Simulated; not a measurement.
# CdCl₂: electron bands

CdCl₂ (space group P4̄m2, No. 115); a = 3.986 Å and c = 5.658 Å. The plot shows bands computed with LDA (a plane-wave cutoff of 420 eV and 6 × 6 × 6 k-points). Dots are the computed points. Zero is the top of the valence band.

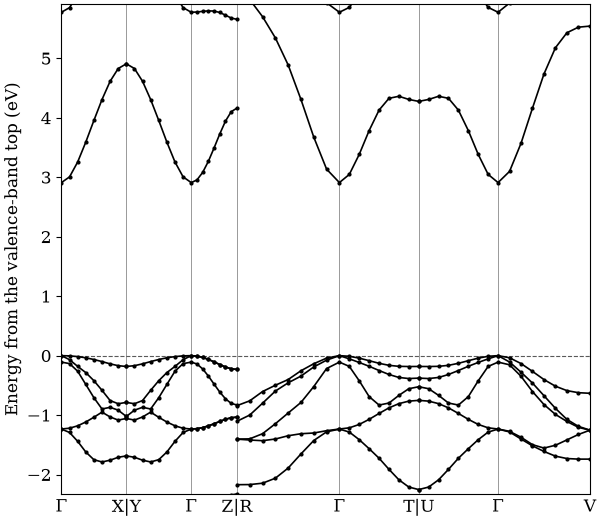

Both band edges lie at Γ on this path. The gap is 2.91 eV and direct on this path, to within 0.01 eV. Gaps from LDA tend to fall short of measured ones, often by a third or more. The run leaves out spin–orbit coupling, which splits some of these bands by up to a few tenths of an eV. This is not the usual form of CdCl₂, which has the space group R3̄m.

| point | highest filled (eV) | lowest empty (eV) | difference (eV) |
| --- | --- | --- | --- |
| Γ | 0.00 | 2.91 | 2.91 |
| X | −0.18 | 4.91 | 5.09 |
| Y | −0.18 | 4.91 | 5.09 |
| Z | −0.23 | 4.16 | 4.39 |
| R | −0.84 | 6.10 | 6.95 |
| T | −0.18 | 4.28 | 4.46 |
| U | −0.18 | 4.28 | 4.46 |
| V | −0.63 | 5.54 | 6.17 |

Some of these levels lie outside the frame of the plot.

Measured cost of the runs behind these results (LDA, CdCl2, 3 atoms, k-mesh 6×6×6, cutoff 420 eV), all on 2 threads of Intel Xeon Platinum 8259CL at 2.50GHz (Skylake/Cascade Lake), shared host:

| run | dense mesh | wall time |
| --- | --- | --- |
| SCF | – | 8.8 s |
| SCF, dense-mesh levels and bands, from a saved state | 10×10×6 | 26 s |
